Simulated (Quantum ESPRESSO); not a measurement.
Band-structure run, with input and output: P (part 1 of 2)

The run: band-structure run of P (Cmce, 4 atoms in the cell). Method and program: Kohn-Sham DFT of a periodic cell, PBE, JTH 2.0 PBE, no spin polarisation (Quantum ESPRESSO 7.5).

The structure derives from a Materials Project entry.

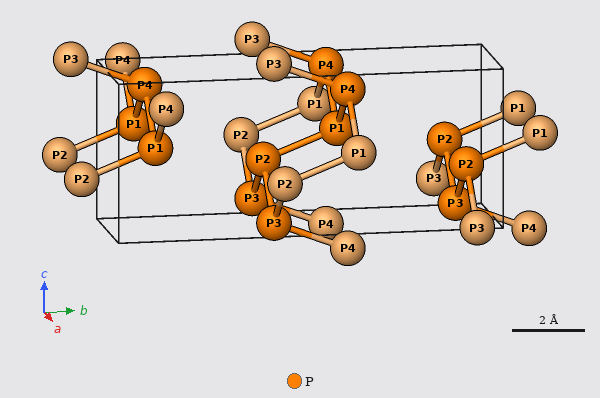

**Figure 1.** The input geometry (ball-and-stick view of the cell 2 times as large as that of the calculation, set on its symmetry axes, seen slightly off an axis; neighbours outside the cell are drawn fainter; atoms are numbered from 1 in the order of the input). An atom can appear more than once, as a periodic image. Near neighbours in the periodic cell (some may lie outside the picture): P has 3 P at 2.20 to 2.25 Å.

**Input**
```
&CONTROL
  calculation = 'scf'
  prefix = 'pwscf'
  outdir = './tmp'
  pseudo_dir = './pseudo'
  tprnfor = .true.
  tstress = .true.
  disk_io = 'low'
/
&SYSTEM
  ibrav = 0
  celldm(1) = 8
  nat = 4
  ntyp = 1
  ecutwfc = 45
  ecutrho = 270
  nbnd = 16
  occupations = 'smearing'
  smearing = 'fd'
  degauss = 0.00367493
/
&ELECTRONS
  conv_thr = 8d-10
  electron_maxstep = 120
  mixing_beta = 0.5
/
ATOMIC_SPECIES
P     30.9738 P.GGA_PBE-JTH.UPF
CELL_PARAMETERS alat
  0.3892229035355  -1.2909280701484   0.0000000000000
  0.3892229035355   1.2909280701484   0.0000000000000
  0.0000000000000   0.0000000000000   1.0732783594003
ATOMIC_POSITIONS crystal
P      0.9041431300    0.0958568700    0.5888151700
P      0.0958568700    0.9041431300    0.4111848300
P      0.5958568700    0.4041431300    0.0888151700
P      0.4041431300    0.5958568700    0.9111848300
K_POINTS automatic
8 8 6 0 0 0
```

**File bands.in**
```
&CONTROL
  calculation = 'bands'
  prefix = 'pwscf'
  outdir = './tmp'
  pseudo_dir = './pseudo'
  disk_io = 'low'
  verbosity = 'high'
/
&SYSTEM
  ibrav = 0
  celldm(1) = 8
  nat = 4
  ntyp = 1
  ecutwfc = 45
  ecutrho = 270
  nbnd = 16
  occupations = 'smearing'
  smearing = 'fd'
  degauss = 0.00367493
/
&ELECTRONS
  conv_thr = 1d-08
  electron_maxstep = 120
  mixing_beta = 0.5
  diago_full_acc = .true.
  startingwfc = 'random'
/
ATOMIC_SPECIES
P     30.9738 P.GGA_PBE-JTH.UPF
CELL_PARAMETERS alat
  0.3892229035355  -1.2909280701484   0.0000000000000
  0.3892229035355   1.2909280701484   0.0000000000000
  0.0000000000000   0.0000000000000   1.0732783594003
ATOMIC_POSITIONS crystal
P      0.9041431300    0.0958568700    0.5888151700
P      0.0958568700    0.9041431300    0.4111848300
P      0.5958568700    0.4041431300    0.0888151700
P      0.4041431300    0.5958568700    0.9111848300
K_POINTS crystal
60
 0.0000000000  0.0000000000  0.0000000000 1
 0.0454544179  0.0454544179  0.0000000000 1
 0.0909088358  0.0909088358  0.0000000000 1
 0.1363632536  0.1363632536  0.0000000000 1
 0.1818176715  0.1818176715  0.0000000000 1
 0.2272720894  0.2272720894  0.0000000000 1
 0.2727265073  0.2727265073  0.0000000000 1
 0.0000000000  0.5000000000  0.0000000000 1
 0.0000000000  0.5000000000  0.1250000000 1
 0.0000000000  0.5000000000  0.2500000000 1
 0.0000000000  0.5000000000  0.3750000000 1
 0.0000000000  0.5000000000  0.5000000000 1
 0.2727265073  0.2727265073  0.5000000000 1
 0.2337655777  0.2337655777  0.5000000000 1
 0.1948046481  0.1948046481  0.5000000000 1
 0.1558437184  0.1558437184  0.5000000000 1
 0.1168827888  0.1168827888  0.5000000000 1
 0.0779218592  0.0779218592  0.5000000000 1
 0.0389609296  0.0389609296  0.5000000000 1
 0.0000000000  0.0000000000  0.5000000000 1
 0.0000000000  0.0000000000  0.4000000000 1
 0.0000000000  0.0000000000  0.3000000000 1
 0.0000000000  0.0000000000  0.2000000000 1
 0.0000000000  0.0000000000  0.1000000000 1
 0.0000000000  0.0000000000  0.0000000000 1
-0.1250000000  0.1250000000  0.0000000000 1
-0.2500000000  0.2500000000  0.0000000000 1
-0.3750000000  0.3750000000  0.0000000000 1
-0.5000000000  0.5000000000  0.0000000000 1
-0.4675323582  0.5324676418  0.0000000000 1
-0.4350647164  0.5649352836  0.0000000000 1
-0.4025970745  0.5974029255  0.0000000000 1
-0.3701294327  0.6298705673  0.0000000000 1
-0.3376617909  0.6623382091  0.0000000000 1
-0.3051941491  0.6948058509  0.0000000000 1
-0.2727265073  0.7272734927  0.0000000000 1
-0.2727265073  0.7272734927  0.1000000000 1
-0.2727265073  0.7272734927  0.2000000000 1
-0.2727265073  0.7272734927  0.3000000000 1
-0.2727265073  0.7272734927  0.4000000000 1
-0.2727265073  0.7272734927  0.5000000000 1
-0.3051941491  0.6948058509  0.5000000000 1
-0.3376617909  0.6623382091  0.5000000000 1
-0.3701294327  0.6298705673  0.5000000000 1
-0.4025970745  0.5974029255  0.5000000000 1
-0.4350647164  0.5649352836  0.5000000000 1
-0.4675323582  0.5324676418  0.5000000000 1
-0.5000000000  0.5000000000  0.5000000000 1
-0.5000000000  0.5000000000  0.4166666667 1
-0.5000000000  0.5000000000  0.3333333333 1
-0.5000000000  0.5000000000  0.2500000000 1
-0.5000000000  0.5000000000  0.1666666667 1
-0.5000000000  0.5000000000  0.0833333333 1
-0.5000000000  0.5000000000  0.0000000000 1
 0.0000000000  0.0000000000  0.5000000000 1
-0.1000000000  0.1000000000  0.5000000000 1
-0.2000000000  0.2000000000  0.5000000000 1
-0.3000000000  0.3000000000  0.5000000000 1
-0.4000000000  0.4000000000  0.5000000000 1
-0.5000000000  0.5000000000  0.5000000000 1
```

Launch command:
```bash
OMP_NUM_THREADS=1 pw.x -in pw.in > pw.out
OMP_NUM_THREADS=1 pw.x -in bands.in > bands.out
```

**Log**
```
This program is part of the open-source Quantum ESPRESSO suite
     for quantum simulation of materials; please cite
         "P. Giannozzi et al., J. Phys.:Condens. Matter 21 395502 (2009);
         "P. Giannozzi et al., J. Phys.:Condens. Matter 29 465901 (2017);
         "P. Giannozzi et al., J. Chem. Phys. 152 154105 (2020);
          URL
     in publications or presentations arising from this work. More details at

     file P.GGA_PBE-JTH.UPF: wavefunction(s)  0S 0P renormalized
     Message from routine setup:
     using ibrav=0 with symmetry is DISCOURAGED, use correct ibrav instead

     G-vector sticks info
     --------------------
     sticks:   dense  smooth     PW     G-vecs:    dense   smooth      PW
     Sum        1395     921    311                41375    22541    4395

     Using Slab Decomposition

     bravais-lattice index     =            0
     lattice parameter (alat)  =       8.0000  a.u.
     unit-cell volume          =     552.2208 (a.u.)^3
     number of atoms/cell      =            4
     number of atomic types    =            1
     number of electrons       =        20.00
     number of Kohn-Sham states=           16
     kinetic-energy cutoff     =      45.0000  Ry
     charge density cutoff     =     270.0000  Ry
     scf convergence threshold =      8.0E-10
     mixing beta               =       0.5000
     number of iterations used =            8  plain     mixing
     Exchange-correlation= SLA PW PBX PBC
                           (   1   4   3   4   0   0   0)

     celldm(1)=   8.000000  celldm(2)=   0.000000  celldm(3)=   0.000000
     celldm(4)=   0.000000  celldm(5)=   0.000000  celldm(6)=   0.000000

     crystal axes: (cart. coord. in units of alat)
               a(1) = (   0.389223  -1.290928   0.000000 )
               a(2) = (   0.389223   1.290928   0.000000 )
               a(3) = (   0.000000   0.000000   1.073278 )

     reciprocal axes: (cart. coord. in units 2 pi/alat)
               b(1) = (  1.284611 -0.387318  0.000000 )
               b(2) = (  1.284611  0.387318 -0.000000 )
               b(3) = ( -0.000000  0.000000  0.931725 )

     PseudoPot. # 1 for P  read from file:
     P.GGA_PBE-JTH.UPF
     Pseudo is Projector augmented-wave + core cor, Zval =  5.0
     Generated using ATOMPAW code
     Shape of augmentation charge: SINC**2
     Using radial grid of  994 points,  4 beta functions with:
                l(1) =   0
                l(2) =   0
                l(3) =   1
                l(4) =   1
     Q(r) pseudized with 0 coefficients

     atomic species   valence    mass     pseudopotential
     P                 5.00    30.97380     P ( 1.00)

      8 Sym. Ops., with inversion, found ( 4 have fractional translation)

   Cartesian axes

     site n.     atom                  positions (alat units)
         1        P      tau(   1) = (   0.3892229  -1.0434394   0.6319626  )
         2        P      tau(   2) = (   0.3892229   1.0434394   0.4413158  )
         3        P      tau(   3) = (   0.3892229  -0.2474886   0.0953234  )
         4        P      tau(   4) = (   0.3892229   0.2474886   0.9779550  )

     number of k points=    84  Fermi-Dirac smearing, width (Ry)=  0.0037
                       cart. coord. in units 2pi/alat
        k(    1) = (   0.0000000   0.0000000   0.0000000), wk =   0.0052083
        k(    2) = (   0.0000000   0.0000000   0.1552875), wk =   0.0104167
        k(    3) = (   0.0000000   0.0000000   0.3105749), wk =   0.0104167
        k(    4) = (   0.0000000   0.0000000  -0.4658624), wk =   0.0052083
        k(    5) = (   0.1605764   0.0484148   0.0000000), wk =   0.0208333
        k(    6) = (   0.1605764   0.0484148   0.1552875), wk =   0.0416667
        k(    7) = (   0.1605764   0.0484148   0.3105749), wk =   0.0416667
        k(    8) = (   0.1605764   0.0484148  -0.4658624), wk =   0.0208333
        k(    9) = (   0.3211527   0.0968296   0.0000000), wk =   0.0208333
        k(   10) = (   0.3211527   0.0968296   0.1552875), wk =   0.0416667
        k(   11) = (   0.3211527   0.0968296   0.3105749), wk =   0.0416667
        k(   12) = (   0.3211527   0.0968296  -0.4658624), wk =   0.0208333
        k(   13) = (   0.4817291   0.1452443   0.0000000), wk =   0.0208333
        k(   14) = (   0.4817291   0.1452443   0.1552875), wk =   0.0416667
        k(   15) = (   0.4817291   0.1452443   0.3105749), wk =   0.0416667
        k(   16) = (   0.4817291   0.1452443  -0.4658624), wk =   0.0208333
        k(   17) = (  -0.6423055  -0.1936591   0.0000000), wk =   0.0104167
        k(   18) = (  -0.6423055  -0.1936591   0.1552875), wk =   0.0208333
        k(   19) = (  -0.6423055  -0.1936591   0.3105749), wk =   0.0208333
        k(   20) = (  -0.6423055  -0.1936591  -0.4658624), wk =   0.0104167
        k(   21) = (   0.3211527   0.0000000   0.0000000), wk =   0.0104167
        k(   22) = (   0.3211527   0.0000000   0.1552875), wk =   0.0208333
        k(   23) = (   0.3211527   0.0000000   0.3105749), wk =   0.0208333
        k(   24) = (   0.3211527   0.0000000  -0.4658624), wk =   0.0104167
        k(   25) = (   0.4817291   0.0484148   0.0000000), wk =   0.0208333
        k(   26) = (   0.4817291   0.0484148   0.1552875), wk =   0.0416667
        k(   27) = (   0.4817291   0.0484148   0.3105749), wk =   0.0416667
        k(   28) = (   0.4817291   0.0484148  -0.4658624), wk =   0.0208333
        k(   29) = (   0.6423055   0.0968296   0.0000000), wk =   0.0208333
        k(   30) = (   0.6423055   0.0968296   0.1552875), wk =   0.0416667
        k(   31) = (   0.6423055   0.0968296   0.3105749), wk =   0.0416667
        k(   32) = (   0.6423055   0.0968296  -0.4658624), wk =   0.0208333
        k(   33) = (  -0.4817291  -0.2420739   0.0000000), wk =   0.0208333
        k(   34) = (  -0.4817291  -0.2420739   0.1552875), wk =   0.0416667
        k(   35) = (  -0.4817291  -0.2420739   0.3105749), wk =   0.0416667
        k(   36) = (  -0.4817291  -0.2420739  -0.4658624), wk =   0.0208333
        k(   37) = (  -0.3211527  -0.1936591   0.0000000), wk =   0.0208333
        k(   38) = (  -0.3211527  -0.1936591   0.1552875), wk =   0.0416667
        k(   39) = (  -0.3211527  -0.1936591   0.3105749), wk =   0.0416667
        k(   40) = (  -0.3211527  -0.1936591  -0.4658624), wk =   0.0208333
        k(   41) = (  -0.1605764  -0.1452443   0.0000000), wk =   0.0208333
        k(   42) = (  -0.1605764  -0.1452443   0.1552875), wk =   0.0416667
        k(   43) = (  -0.1605764  -0.1452443   0.3105749), wk =   0.0416667
        k(   44) = (  -0.1605764  -0.1452443  -0.4658624), wk =   0.0208333
        k(   45) = (   0.0000000  -0.0968296   0.0000000), wk =   0.0104167
        k(   46) = (   0.0000000  -0.0968296   0.1552875), wk =   0.0208333
        k(   47) = (   0.0000000  -0.0968296   0.3105749), wk =   0.0208333
        k(   48) = (   0.0000000  -0.0968296  -0.4658624), wk =   0.0104167
        k(   49) = (   0.6423055   0.0000000   0.0000000), wk =   0.0104167
        k(   50) = (   0.6423055   0.0000000   0.1552875), wk =   0.0208333
        k(   51) = (   0.6423055   0.0000000   0.3105749), wk =   0.0208333
        k(   52) = (   0.6423055   0.0000000  -0.4658624), wk =   0.0104167
        k(   53) = (   0.8028818   0.0484148   0.0000000), wk =   0.0208333
        k(   54) = (   0.8028818   0.0484148   0.1552875), wk =   0.0416667
        k(   55) = (   0.8028818   0.0484148   0.3105749), wk =   0.0416667
        k(   56) = (   0.8028818   0.0484148  -0.4658624), wk =   0.0208333
        k(   57) = (  -0.3211527  -0.2904887   0.0000000), wk =   0.0208333
        k(   58) = (  -0.3211527  -0.2904887   0.1552875), wk =   0.0416667
        k(   59) = (  -0.3211527  -0.2904887   0.3105749), wk =   0.0416667
        k(   60) = (  -0.3211527  -0.2904887  -0.4658624), wk =   0.0208333
        k(   61) = (  -0.1605764  -0.2420739   0.0000000), wk =   0.0208333
        k(   62) = (  -0.1605764  -0.2420739   0.1552875), wk =   0.0416667
        k(   63) = (  -0.1605764  -0.2420739   0.3105749), wk =   0.0416667
        k(   64) = (  -0.1605764  -0.2420739  -0.4658624), wk =   0.0208333
        k(   65) = (   0.0000000  -0.1936591   0.0000000), wk =   0.0104167
        k(   66) = (   0.0000000  -0.1936591   0.1552875), wk =   0.0208333
        k(   67) = (   0.0000000  -0.1936591   0.3105749), wk =   0.0208333
        k(   68) = (   0.0000000  -0.1936591  -0.4658624), wk =   0.0104167
        k(   69) = (   0.9634582   0.0000000   0.0000000), wk =   0.0104167
        k(   70) = (   0.9634582   0.0000000   0.1552875), wk =   0.0208333
        k(   71) = (   0.9634582   0.0000000   0.3105749), wk =   0.0208333
        k(   72) = (   0.9634582   0.0000000  -0.4658624), wk =   0.0104167
        k(   73) = (  -0.1605764  -0.3389035   0.0000000), wk =   0.0208333
        k(   74) = (  -0.1605764  -0.3389035   0.1552875), wk =   0.0416667
        k(   75) = (  -0.1605764  -0.3389035   0.3105749), wk =   0.0416667
        k(   76) = (  -0.1605764  -0.3389035  -0.4658624), wk =   0.0208333
        k(   77) = (   0.0000000  -0.2904887   0.0000000), wk =   0.0104167
        k(   78) = (   0.0000000  -0.2904887   0.1552875), wk =   0.0208333
        k(   79) = (   0.0000000  -0.2904887   0.3105749), wk =   0.0208333
        k(   80) = (   0.0000000  -0.2904887  -0.4658624), wk =   0.0104167
        k(   81) = (  -1.2846109   0.0000000   0.0000000), wk =   0.0052083
        k(   82) = (  -1.2846109   0.0000000   0.1552875), wk =   0.0104167
        k(   83) = (  -1.2846109   0.0000000   0.3105749), wk =   0.0104167
        k(   84) = (  -1.2846109   0.0000000  -0.4658624), wk =   0.0052083

     Dense  grid:    41375 G-vectors     FFT dimensions: (  60,  60,  48)

     Smooth grid:    22541 G-vectors     FFT dimensions: (  48,  48,  40)

     Check: negative core charge=   -0.000002

     Initial potential from superposition of free atoms

     starting charge      19.9994, renormalised to      20.0000

     negative rho (up, down):  1.128E-03 0.000E+00
     Starting wfcs are   32 randomized atomic wfcs

     Self-consistent Calculation

     iteration #  1     ecut=    45.00 Ry     beta= 0.50
     Davidson diagonalization with overlap
     ethr =  1.00E-02,  avg # of iterations =  3.7

     Threshold (ethr) on eigenvalues was too large:
     Diagonalizing with lowered threshold

     Davidson diagonalization with overlap
     ethr =  2.79E-04,  avg # of iterations =  3.6

     negative rho (up, down):  1.697E-03 0.000E+00

     total energy              =    -222.14200996 Ry
     estimated scf accuracy    <       0.06044694 Ry

     iteration #  2     ecut=    45.00 Ry     beta= 0.50
     Davidson diagonalization with overlap
     ethr =  3.02E-04,  avg # of iterations =  1.0

     negative rho (up, down):  2.251E-03 0.000E+00

     total energy              =    -222.14037142 Ry
     estimated scf accuracy    <       0.01132423 Ry

     iteration #  3     ecut=    45.00 Ry     beta= 0.50
     Davidson diagonalization with overlap
     ethr =  5.66E-05,  avg # of iterations =  2.4

     negative rho (up, down):  2.310E-03 0.000E+00

     total energy              =    -222.14088689 Ry
     estimated scf accuracy    <       0.00021094 Ry

     iteration #  4     ecut=    45.00 Ry     beta= 0.50
     Davidson diagonalization with overlap
     c_bands:  1 eigenvalues not converged
     ethr =  1.05E-06,  avg # of iterations =  5.7

     negative rho (up, down):  2.307E-03 0.000E+00

     total energy              =    -222.14095033 Ry
     estimated scf accuracy    <       0.00000598 Ry

     iteration #  5     ecut=    45.00 Ry     beta= 0.50
     Davidson diagonalization with overlap
     ethr =  2.99E-08,  avg # of iterations =  2.9

     negative rho (up, down):  2.304E-03 0.000E+00

     total energy              =    -222.14095279 Ry
     estimated scf accuracy    <       0.00000050 Ry

     iteration #  6     ecut=    45.00 Ry     beta= 0.50
     Davidson diagonalization with overlap
     ethr =  2.52E-09,  avg # of iterations =  2.1

     negative rho (up, down):  2.303E-03 0.000E+00

     total energy              =    -222.14095291 Ry
     estimated scf accuracy    <       0.00000005 Ry

     iteration #  7     ecut=    45.00 Ry     beta= 0.50
     Davidson diagonalization with overlap
     ethr =  2.38E-10,  avg # of iterations =  2.0

     negative rho (up, down):  2.302E-03 0.000E+00

     total energy              =    -222.14095292 Ry
     estimated scf accuracy    <          8.9E-09 Ry

     iteration #  8     ecut=    45.00 Ry     beta= 0.50
     Davidson diagonalization with overlap
     ethr =  4.47E-11,  avg # of iterations =  2.0

     negative rho (up, down):  2.302E-03 0.000E+00

     End of self-consistent calculation

          k = 0.0000 0.0000 0.0000 (  2839 PWs)   bands (ev):

    -8.9890  -6.2419  -2.9670   0.0587   1.8770   1.9404   2.7607   4.0519
     4.2561   5.6220   7.4039   7.8396   8.7203   9.6448  12.2118  13.0743

          k = 0.0000 0.0000 0.1553 (  2813 PWs)   bands (ev):

    -8.8471  -6.4732  -2.9447  -0.2222   1.5645   2.4913   2.8641   4.1786
     4.7408   4.8503   7.8801   8.4747   8.4997   9.5031  11.5121  12.2777

          k = 0.0000 0.0000 0.3106 (  2822 PWs)   bands (ev):

    -8.4359  -7.0779  -2.6726  -1.0932   1.7273   3.1519   3.4783   3.7887
     3.9327   5.7598   8.0820   8.2145   9.4070   9.9538  10.4771  11.8635

          k = 0.0000 0.0000-0.4659 (  2838 PWs)   bands (ev):

    -7.8067  -7.8067  -2.0211  -2.0211   2.4376   2.4376   3.5499   3.5499
     5.1680   5.1680   8.2568   8.2568   9.7205   9.7205  11.3915  11.3915

          k = 0.1606 0.0484 0.0000 (  2844 PWs)   bands (ev):

    -8.7969  -6.0595  -3.0519   0.2280   1.5000   1.8519   2.0856   3.5252
     4.1399   5.7207   7.5986   8.7846   9.2414  10.0588  11.2150  11.5241

          k = 0.1606 0.0484 0.1553 (  2821 PWs)   bands (ev):

    -8.6562  -6.2943  -2.9874  -0.1316   1.4731   1.6837   2.8759   3.2019
     4.8027   4.8922   8.4283   8.7937   9.3034   9.9447  10.4834  11.8836

          k = 0.1606 0.0484 0.3106 (  2818 PWs)   bands (ev):

    -8.2483  -6.9002  -2.6578  -1.0483   1.7935   1.9181   2.7918   3.6629
     4.1681   5.3619   9.0468   9.2125   9.5318   9.8314  10.1841  11.8563

          k = 0.1606 0.0484-0.4659 (  2826 PWs)   bands (ev):

    -7.6243  -7.6243  -1.9811  -1.9811   2.2777   2.2777   2.6384   2.6384
     5.1728   5.1728   8.9161   8.9161  10.0561  10.0561  11.2165  11.2166

          k = 0.3212 0.0968 0.0000 (  2814 PWs)   bands (ev):

    -8.2272  -5.5127  -3.5563   0.0226   0.6974   0.8254   2.4838   3.2535
     4.2565   5.6334   7.4375   8.2920   9.3625   9.6139  10.7508  11.8291

          k = 0.3212 0.0968 0.1553 (  2812 PWs)   bands (ev):

    -8.0906  -5.7720  -3.3604  -0.4139   0.5662   0.9970   2.7247   3.1969
     4.3598   5.1224   7.9176   8.6152   8.9818  10.0459  11.6026  11.9397

          k = 0.3212 0.0968 0.3106 (  2817 PWs)   bands (ev):

    -7.6954  -6.3870  -2.8461  -1.2285   0.4848   1.1366   2.4855   3.7501
     4.3327   4.4964   8.3189   9.1667   9.7389  10.9350  11.5263  12.4006

          k = 0.3212 0.0968-0.4659 (  2828 PWs)   bands (ev):

    -7.0918  -7.0918  -2.1021  -2.1021   0.7743   0.7743   3.0190   3.0190
     4.4793   4.4793   9.1139   9.1139  10.4926  10.4926  12.0982  12.0982

          k = 0.4817 0.1452 0.0000 (  2804 PWs)   bands (ev):

    -7.3035  -4.7087  -4.6043  -1.7633   0.7698   1.2514   2.9919   3.4753
     4.0636   4.9763   7.2664   7.9959   8.2080   9.2272   9.5656  10.9524

          k = 0.4817 0.1452 0.1553 (  2812 PWs)   bands (ev):

    -7.1782  -5.1361  -4.1742  -1.9104   0.4822   1.2661   2.8620   3.2349
     4.0089   5.0794   7.7636   8.0651   8.5929   9.0871  10.7535  10.8479
```

The PBE band structure behind this (4 atoms in its input) took 2.9 min on one thread of Intel Xeon Platinum 8259CL (Skylake/Cascade Lake). The host was shared with other jobs.
